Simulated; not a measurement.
# Bands of BN along high-symmetry lines

Qingsongite (BN) in the cubic space group F4̄3m, with a = 3.615 Å. The bands below were computed with PBE (a plane-wave cutoff of 420 eV and 10 × 10 × 10 k-points). Dots are the computed points. Zero is the top of the valence band.

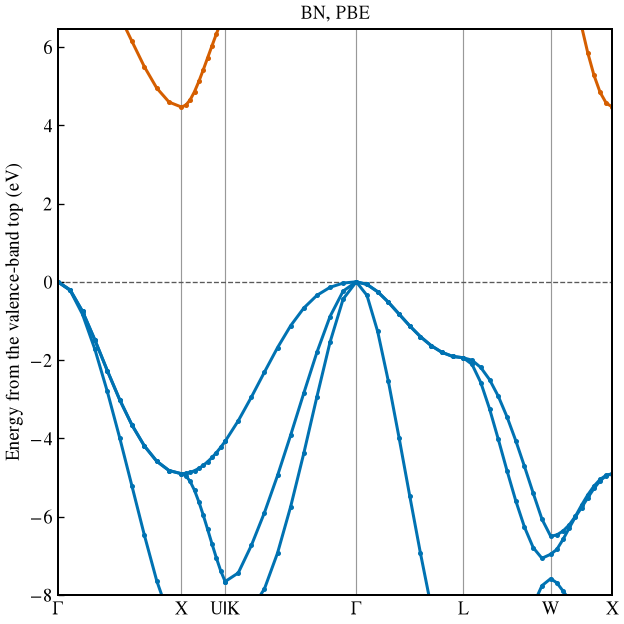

On the lines shown, the highest filled state is at Γ, the lowest empty one at X. That makes an indirect gap of 4.47 eV. Vertical transitions start at 8.83 eV, at Γ. PBE as a rule gives too small a gap, so the measured one is probably larger.

```
point  highest filled (eV)  lowest empty (eV)  difference (eV)
    Γ                 0.00               8.83             8.83
    X                −4.90               4.47             9.37
    U                −4.08               6.92            10.99
    K                −4.08               6.92            10.99
    L                −1.94              10.13            12.07
    W                −6.50               9.60            16.11
```

Some of these levels lie outside the frame of the plot.

Run time: 5.7 s on 1 × NVIDIA H100 80GB HBM3 (shared by up to 6 runs) with 3 threads of AMD EPYC 7R13 (Zen 3), shared host (SCF and bands, PBE, BN, 2 atoms, k-mesh 10×10×10, cutoff 420 eV).
